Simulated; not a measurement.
SiO₂: geometry relaxation (part 1 of 2)

- system: SiO₂ (P3₁21, 9 atoms in the cell)
- method: DFT r2SCAN, scalar-relativistic, plane waves, PAW, no spin polarisation

The structure derives from a Materials Project entry. It belongs to a series of runs on one base structure; here: the unstable mode frozen in at +0.15 Å, atoms relaxed.

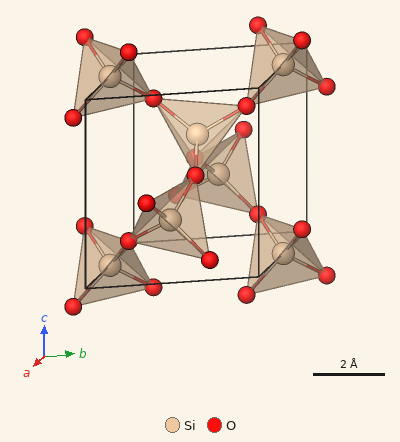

*The structure as given in the input (polyhedral view of the cell of the calculation, seen slightly off an axis; polyhedra are completed across the faces of the cell).*

**The input**
```yaml
crystal:
  lattice:
    - [5.0596778151, 0.0, 0.0]
    - [-2.5298389075, 4.3818095228, 0.0]
    - [0.0, 0.0, 5.5410855823]
  atoms:
    - { symbol: Si, position: [0.0, 0.4895185728, 0.3333333333] }
    - { symbol: Si, position: [0.5104814272, 0.5104814272, 0.6666666667] }
    - { symbol: Si, position: [0.4895185728, 0.0, 0.0] }
    - { symbol: O, position: [0.5834989535, 0.8138985071, 0.8153396483] }
    - { symbol: O, position: [0.8138985071, 0.5834989535, 0.5179936851] }
    - { symbol: O, position: [0.7696004465, 0.1861014929, 0.1846603517] }
    - { symbol: O, position: [0.4165010465, 0.2303995535, 0.8513270184] }
    - { symbol: O, position: [0.2303995535, 0.4165010465, 0.4820063149] }
    - { symbol: O, position: [0.1861014929, 0.7696004465, 0.1486729816] }
basis:
  ecutwfc: 500
kpoints:
  mp_grid: { grid: [6, 6, 4] }
hamiltonian:
  xc: r2scan
scf:
  occupations: { method: gaussian, width: 0.05 }
output:
  forces: true
  stress: true
  eigenvalues: true
  write_density: true
  write_potential: true
  elf: true
  volumetric_format: npy
relax:
  adjacent_minimum: "off"
  f_tol: 0.01
  max_steps: 60
```

Machine: 2 threads of Intel Xeon (Granite Rapids), 192 GiB of memory available, shared host.

Launch command:
```bash
dft run input.yaml --threads 2 --pin off --max-ram 5120MiB --backend cpu --events-out ev --progress --plain --runs-dir out
```

**Output**
```
Warning: output.stress: scf.convergence.dr2_threshold = 1e-7 eV (the SCF's general default) is looser than the 9e-10 eV advised for a printed stress (1e-10 eV for each atom of the cell: 9). What an SCF threshold leaves in a stress goes as its square root, and in the free energy as the threshold itself, and one threshold admits the most on a small cell: of the crystals measured, under no hybrid functional and no lock of the moments, on runs that ended without the residual-converged pass, on stresses that held no estimate of that error, the worst erred by over 100 MPa in a component at 1e-7 eV an atom and by under 5 at 1e-10. Every solve of this run answers to scf.convergence.dr2_threshold, and the tensor of one is reported: a single SCF on the reported geometry and on this run's grids (its basis.xc_grid and basis.ecutrho_ratio typed), with scf.convergence.dr2_threshold at 9e-10 eV or tighter, prints it and tightens no other solve. Else set scf.convergence.dr2_threshold to 9e-10 eV or tighter. The threshold is an SCF's pass mark: one that does not reach it within its budget of iterations ends unconverged, or closes short of it on a stop that the run arms, and scf.convergence.dr2_threshold's page says what that costs each kind of run
Engine: dft, x86_64-unknown-linux-gnu
Pseudopotentials: kind: paw
Pseudopotential: Si, paw, valence charge 4, recommended cutoff 500 eV (meta_gga), Si.paw
Pseudopotential: O, paw, valence charge 6, recommended cutoff 500 eV (meta_gga), O.paw
Functional definition: r2SCAN
  parameter k0 = 0.174
  parameter k1 = 0.065
  parameter a1 = 4.9479
  exchange = r2scan_x(k0 = k0, k1 = k1, a1 = a1)
  correlation = r2scan_c
Crystal: 9 atoms, lattice volume = 122.849 Å³
Basis set: ecut = 500 eV, 3147 PW (Γ), exchange–correlation on 160×160×180 points (64 copies of the dense FFT grid, shifted against one another)
Bands: 33, of which v1, the nominal top of the filled ones, is band 24 counted from 1 (23 counted from 0)
Symmetry: 6 space group operations
Space group: P3121 (ITA 152), of the structure as read, at distance tolerance 5.0e-5 Å
k-points: 24 of 144 (time reversal used)
Non-local potential: Si, projectors of the file, l = 0: 2, l = 1: 2, l = 2: 2
Non-local potential: O, projectors of the file, l = 0: 2, l = 1: 2, l = 2: 1
PAW form: soft (Blöchl's): semilocal exchange-correlation on the pseudo side does not see the compensation charge
PAW frozen core: Si, regenerated for the run's functional (the file was generated under x = pbe(κ = 0.804, μ = 0.2195149727645171), c = pbe(β = 0.06672455060314922))
PAW frozen core: O, regenerated for the run's functional (the file was generated under x = pbe(κ = 0.804, μ = 0.2195149727645171), c = pbe(β = 0.06672455060314922))
PAW one-centre angular grid: Si, 302 points (default); XC on 160 Gauss nodes
PAW one-centre angular grid: O, 302 points (default); XC on 160 Gauss nodes
Initial density: superposition of atomic densities (neutral atoms: chi_scale 0, normalization atom), corrected by the library's trained network
Initial wavefunctions: pseudopotential atomic-orbital guess
Functional: x = r2scan, c = r2scan; τ floored in thin density (d = 2e-4 eV/Å³)
SCF iter   1: F=—  HF=-5339.963998 eV  |F-HF|=—  |Δ(HF+E_count)|=         —  Δρ=6.47e-3  dr2=5.06e-2  dr2_τ=7.67e-1  ethr=1.77e-3  ⟨swp⟩=6.8  Hψ=4370  notcnv=0  defer=16
preconditioner: auto → Resta (q_TF=auto, 2.333 Å⁻¹)  ε∞=2.7  [insulator: Δε(μ)=6.335 eV  Ē_g=17.968 eV  σ=0.050 eV  W_gap=1.00  n_scr=22 (ndim 8)  ℏωp=23.2 eV  f_vac=0.185  D(μ)=0.00/eV (n_scr^D=0)  ε∞_Penn≈2.7]
SCF iter   2: F=—  HF=-5340.213845 eV  |F-HF|=—  |Δ(HF+E_count)|=   2.50e-1  Δρ=4.41e-3  dr2=1.64e-2  dr2_τ=1.12e-3  ethr=1.05e-4  ⟨swp⟩=3.0  Hψ=1881  notcnv=0  defer=49
SCF iter   3: F=—  HF=-5340.211334 eV  |F-HF|=—  |Δ(HF+E_count)|=   2.51e-3  Δρ=5.05e-4  dr2=1.55e-4  dr2_τ=1.45e-4  ethr=3.42e-5  ⟨swp⟩=2.0  Hψ=1339  notcnv=0  defer=49
SCF iter   4: F=—  HF=-5340.211498 eV  |F-HF|=—  |Δ(HF+E_count)|=   1.64e-4  Δρ=2.02e-4  dr2=2.68e-5  dr2_τ=2.23e-6  ethr=3.23e-7  ⟨swp⟩=2.0  Hψ=1319  notcnv=0  defer=49
SCF iter   5: F=—  HF=-5340.211502 eV  |F-HF|=—  |Δ(HF+E_count)|=   4.37e-6  Δρ=8.15e-5  dr2=7.69e-6  dr2_τ=4.55e-7  ethr=5.58e-8  ⟨swp⟩=2.0  Hψ=1300  notcnv=0  defer=49
SCF iter   6: F=—  HF=-5340.211503 eV  |F-HF|=—  |Δ(HF+E_count)|=   6.65e-7  Δρ=4.62e-5  dr2=2.57e-6  dr2_τ=4.14e-8  ethr=5.21e-9  ⟨swp⟩=17.3  Hψ=6605  notcnv=0
SCF iter   7: F=-5340.211503 eV  HF=-5340.211503 eV  |F-HF|=1.88e-8  |Δ(HF+E_count)|=   8.34e-8  Δρ=7.97e-6  dr2=7.50e-8  dr2_τ=1.99e-9  ethr=5.21e-9  ⟨swp⟩=10.4  Hψ=5957  notcnv=0
SCF 1 converged in 7 iterations: F = -5340.211503 eV  dr2 = 7.50e-8
  greatest PAW one-centre occupation: 0.868 electrons in one spin orbital (limit 2), on the O atom at site 8 (counted from 0), in its partial waves of l = 0
relax step   1: F+E_penalty+E_count = -5340.21150293 eV  Δ(F+E_penalty+E_count) = +0.000e0 eV  max|allowed force component| = 6.542e-2 eV/Å  Δτ_max = 0.0000 Å  (7 SCF iters, dr2 threshold 2.50e-6 eV, accepted)
Initial density: handed on by an earlier stage of this run
Initial wavefunctions: those handed on with the density
iter 1 solved again at ethr=8.91e-8 eV; its pass at ethr=3.10e-3 eV (dr2=4.27e-5 eV) is discarded
SCF iter   1: F=—  HF=-5340.211958 eV  |F-HF|=—  |Δ(HF+E_count)|=         —  Δρ=2.18e-4  dr2=4.29e-5  dr2_τ=4.46e-4  ethr=8.91e-8  ⟨swp⟩=2.3  Hψ=2571  notcnv=0  defer=37
preconditioner: auto → Resta (q_TF=auto, 2.333 Å⁻¹)  ε∞=2.7  [insulator: Δε(μ)=6.297 eV  Ē_g=17.894 eV  σ=0.050 eV  W_gap=1.00  n_scr=22 (ndim 8)  ℏωp=23.2 eV  f_vac=0.185  D(μ)=0.00/eV (n_scr^D=0)  ε∞_Penn≈2.7]
SCF iter   2: F=—  HF=-5340.211970 eV  |F-HF|=—  |Δ(HF+E_count)|=   1.19e-5  Δρ=1.18e-4  dr2=1.36e-5  dr2_τ=6.48e-7  ethr=8.91e-8  ⟨swp⟩=2.1  Hψ=1242  notcnv=0  defer=37
SCF iter   3: F=—  HF=-5340.211967 eV  |F-HF|=—  |Δ(HF+E_count)|=   2.69e-6  Δρ=3.11e-5  dr2=7.12e-7  dr2_τ=1.56e-7  ethr=2.83e-8  ⟨swp⟩=2.0  Hψ=1176  notcnv=0  defer=37
SCF iter   4: F=-5340.211967 eV  HF=-5340.211967 eV  |F-HF|=3.38e-8  |Δ(HF+E_count)|=   3.37e-9  Δρ=1.16e-5  dr2=8.61e-8  dr2_τ=7.11e-9  ethr=5.57e-10  ⟨swp⟩=14.6  Hψ=6154  notcnv=0
SCF 2 converged in 4 iterations: F = -5340.211967 eV  dr2 = 8.61e-8
relax step   2: F+E_penalty+E_count = -5340.21196714 eV  Δ(F+E_penalty+E_count) = -4.642e-4 eV  max|allowed force component| = 5.425e-2 eV/Å  Δτ_max = 0.0013 Å  (4 SCF iters, dr2 threshold 2.67e-7 eV, accepted)
SCF iter   1: F=—  HF=-5340.212221 eV  |F-HF|=—  |Δ(HF+E_count)|=         —  Δρ=9.11e-4  dr2=8.18e-4  dr2_τ=1.11e-2  ethr=1.86e-5  ⟨swp⟩=2.9  Hψ=1975  notcnv=0  defer=53
preconditioner: auto → Resta (q_TF=auto, 2.333 Å⁻¹)  ε∞=2.7  [insulator: Δε(μ)=6.306 eV  Ē_g=17.910 eV  σ=0.050 eV  W_gap=1.00  n_scr=22 (ndim 8)  ℏωp=23.2 eV  f_vac=0.186  D(μ)=0.00/eV (n_scr^D=0)  ε∞_Penn≈2.7]
SCF iter   2: F=—  HF=-5340.213023 eV  |F-HF|=—  |Δ(HF+E_count)|=   8.02e-4  Δρ=5.03e-4  dr2=2.85e-4  dr2_τ=9.59e-6  ethr=1.71e-6  ⟨swp⟩=2.0  Hψ=1687  notcnv=0  defer=53
SCF iter   3: F=—  HF=-5340.212928 eV  |F-HF|=—  |Δ(HF+E_count)|=   9.41e-5  Δρ=1.93e-4  dr2=2.79e-5  dr2_τ=6.26e-6  ethr=5.94e-7  ⟨swp⟩=2.0  Hψ=1172  notcnv=0  defer=53
SCF iter   4: F=—  HF=-5340.212998 eV  |F-HF|=—  |Δ(HF+E_count)|=   6.92e-5  Δρ=7.02e-5  dr2=3.10e-6  dr2_τ=2.91e-7  ethr=5.80e-8  ⟨swp⟩=2.0  Hψ=1159  notcnv=0  defer=53
SCF iter   5: F=—  HF=-5340.212999 eV  |F-HF|=—  |Δ(HF+E_count)|=   1.77e-6  Δρ=6.15e-5  dr2=3.75e-6  dr2_τ=4.07e-7  ethr=6.45e-9  ⟨swp⟩=2.0  Hψ=1315  notcnv=0  defer=53
SCF iter   6: F=—  HF=-5340.212999 eV  |F-HF|=—  |Δ(HF+E_count)|=   7.10e-7  Δρ=2.56e-5  dr2=6.55e-7  dr2_τ=1.27e-8  ethr=6.45e-9  ⟨swp⟩=2.2  Hψ=1066  notcnv=0  defer=53
SCF iter   7: F=-5340.212998 eV  HF=-5340.212998 eV  |F-HF|=1.32e-8  |Δ(HF+E_count)|=   2.53e-7  Δρ=4.61e-6  dr2=2.09e-8  dr2_τ=5.15e-10  ethr=3.83e-10  ⟨swp⟩=16.3  Hψ=6018  notcnv=0
SCF 3 converged in 7 iterations: F = -5340.212998 eV  dr2 = 2.09e-8
relax step   3: F+E_penalty+E_count = -5340.21299847 eV  Δ(F+E_penalty+E_count) = -1.031e-3 eV  max|allowed force component| = 4.310e-2 eV/Å  Δτ_max = 0.0064 Å  (7 SCF iters, dr2 threshold 1.84e-7 eV, accepted)
SCF iter   1: F=—  HF=-5340.216193 eV  |F-HF|=—  |Δ(HF+E_count)|=         —  Δρ=4.63e-3  dr2=1.81e-2  dr2_τ=3.16e-1  ethr=4.51e-4  ⟨swp⟩=4.9  Hψ=2325  notcnv=0  defer=51
preconditioner: auto → Resta (q_TF=auto, 2.333 Å⁻¹)  ε∞=2.7  [insulator: Δε(μ)=6.285 eV  Ē_g=17.868 eV  σ=0.050 eV  W_gap=1.00  n_scr=22 (ndim 8)  ℏωp=23.2 eV  f_vac=0.183  D(μ)=0.00/eV (n_scr^D=0)  ε∞_Penn≈2.7]
SCF iter   2: F=—  HF=-5340.216459 eV  |F-HF|=—  |Δ(HF+E_count)|=   2.66e-4  Δρ=2.73e-3  dr2=6.57e-3  dr2_τ=3.00e-4  ethr=3.77e-5  ⟨swp⟩=2.0  Hψ=1709  notcnv=0  defer=51
SCF iter   3: F=—  HF=-5340.214887 eV  |F-HF|=—  |Δ(HF+E_count)|=   1.57e-3  Δρ=9.37e-4  dr2=5.95e-4  dr2_τ=7.35e-5  ethr=1.37e-5  ⟨swp⟩=2.0  Hψ=1218  notcnv=0  defer=51
SCF iter   4: F=—  HF=-5340.214966 eV  |F-HF|=—  |Δ(HF+E_count)|=   7.99e-5  Δρ=5.13e-4  dr2=1.53e-4  dr2_τ=1.37e-5  ethr=1.24e-6  ⟨swp⟩=2.0  Hψ=1212  notcnv=0  defer=51
SCF iter   5: F=—  HF=-5340.215016 eV  |F-HF|=—  |Δ(HF+E_count)|=   4.97e-5  Δρ=1.09e-4  dr2=1.20e-5  dr2_τ=1.63e-6  ethr=3.20e-7  ⟨swp⟩=2.0  Hψ=1173  notcnv=0  defer=51
SCF iter   6: F=-5340.215013 eV  HF=-5340.215013 eV  |F-HF|=1.10e-7  |Δ(HF+E_count)|=   2.62e-6  Δρ=3.08e-5  dr2=6.54e-7  dr2_τ=3.85e-8  ethr=2.44e-9  ⟨swp⟩=17.0  Hψ=6768  notcnv=0
SCF 4 converged in 6 iterations: F = -5340.215013 eV  dr2 = 6.54e-7
relax step   4: F+E_penalty+E_count = -5340.21501334 eV  Δ(F+E_penalty+E_count) = -2.015e-3 eV  max|allowed force component| = 4.911e-3 eV/Å  Δτ_max = 0.0341 Å  (6 SCF iters, dr2 threshold 1.17e-6 eV, accepted)
iter 1 solved again at ethr=1.36e-9 eV; its pass at ethr=3.10e-3 eV (dr2=6.55e-7 eV) is discarded
SCF iter   1: F=—  HF=-5340.215013 eV  |F-HF|=—  |Δ(HF+E_count)|=         —  Δρ=3.08e-5  dr2=6.54e-7  dr2_τ=3.85e-8  ethr=1.36e-9  ⟨swp⟩=1.0  Hψ=2160  notcnv=0
preconditioner: auto → Resta (q_TF=auto, 2.333 Å⁻¹)  ε∞=2.7  [insulator: Δε(μ)=6.304 eV  Ē_g=17.877 eV  σ=0.050 eV  W_gap=1.00  n_scr=22 (ndim 8)  ℏωp=23.2 eV  f_vac=0.182  D(μ)=0.00/eV (n_scr^D=0)  ε∞_Penn≈2.7]
SCF iter   2: F=—  HF=-5340.215013 eV  |F-HF|=—  |Δ(HF+E_count)|=   1.58e-8  Δρ=1.41e-5  dr2=1.54e-7  dr2_τ=5.08e-9  ethr=1.36e-9  ⟨swp⟩=2.0  Hψ=1173  notcnv=0
SCF iter   3: F=-5340.215013 eV  HF=-5340.215013 eV  |F-HF|=6.54e-9  |Δ(HF+E_count)|=   4.62e-8  Δρ=3.10e-6  dr2=1.11e-8  dr2_τ=1.36e-9  ethr=2.08e-10  ⟨swp⟩=9.6  Hψ=5031  notcnv=0
SCF 5 converged in 3 iterations: F = -5340.215013 eV  dr2 = 1.11e-8
  greatest PAW one-centre occupation: 0.868 electrons in one spin orbital (limit 2), on the O atom at site 6 (counted from 0), in its partial waves of l = 0
relax step   5: F+E_penalty+E_count = -5340.21501348 eV  Δ(F+E_penalty+E_count) = -1.473e-7 eV  max|allowed force component| = 4.659e-3 eV/Å  Δτ_max = 0.0000 Å  (3 SCF iters, accepted)
iter 1 solved again at ethr=2.35e-11 eV; its pass at ethr=3.10e-3 eV (dr2=1.13e-8 eV) is discarded
SCF iter   1: F=—  HF=-5340.215013 eV  |F-HF|=—  |Δ(HF+E_count)|=         —  Δρ=3.10e-6  dr2=1.12e-8  dr2_τ=1.36e-9  ethr=2.35e-11  ⟨swp⟩=1.0  Hψ=2544  notcnv=0
SCF iter   2: F=-5340.215013 eV  HF=-5340.215013 eV  |F-HF|=4.19e-9  |Δ(HF+E_count)|=   5.18e-9  Δρ=1.45e-6  dr2=3.22e-9  dr2_τ=1.79e-10  ethr=2.32e-11  ⟨swp⟩=7.8  Hψ=4256  notcnv=0
SCF 6 converged in 2 iterations: F = -5340.215013 eV  dr2 = 3.22e-9
```

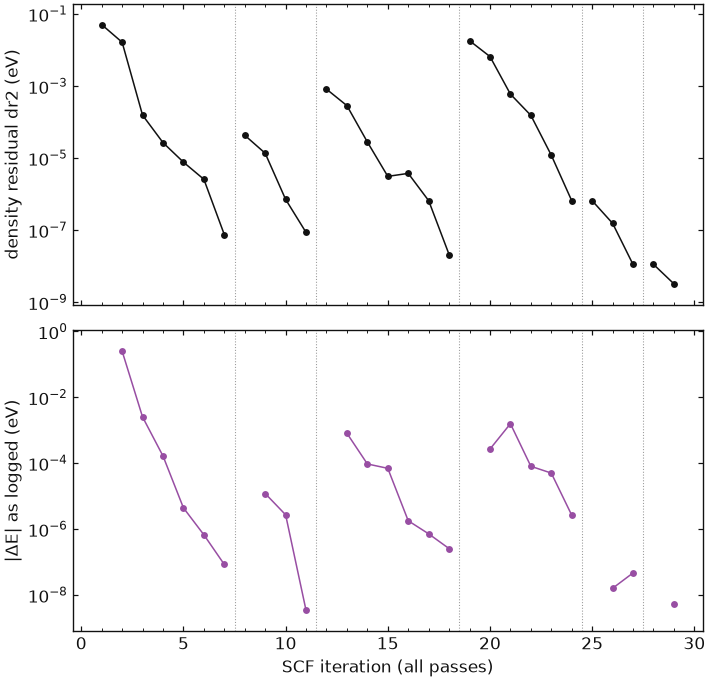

*Convergence of the self-consistent field: density residual dr2 and size of the energy change against the SCF iteration. Dotted lines part the SCF passes that the log prints in full.*

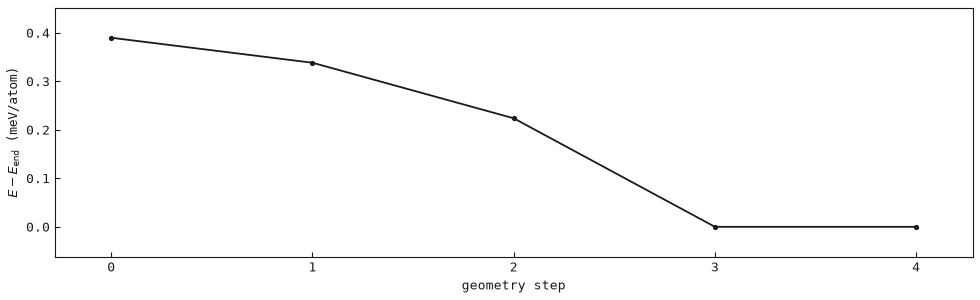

*Progress of the relaxation, step by step (the first geometry is step 0 here and step 1 in the log).*

Timing: the r2SCAN relaxation behind this (9 atoms in its input) took 24 s of wall time on 2 threads of Intel Xeon 6975P-C (Granite Rapids). The machine was shared with other jobs. The program was a development build.
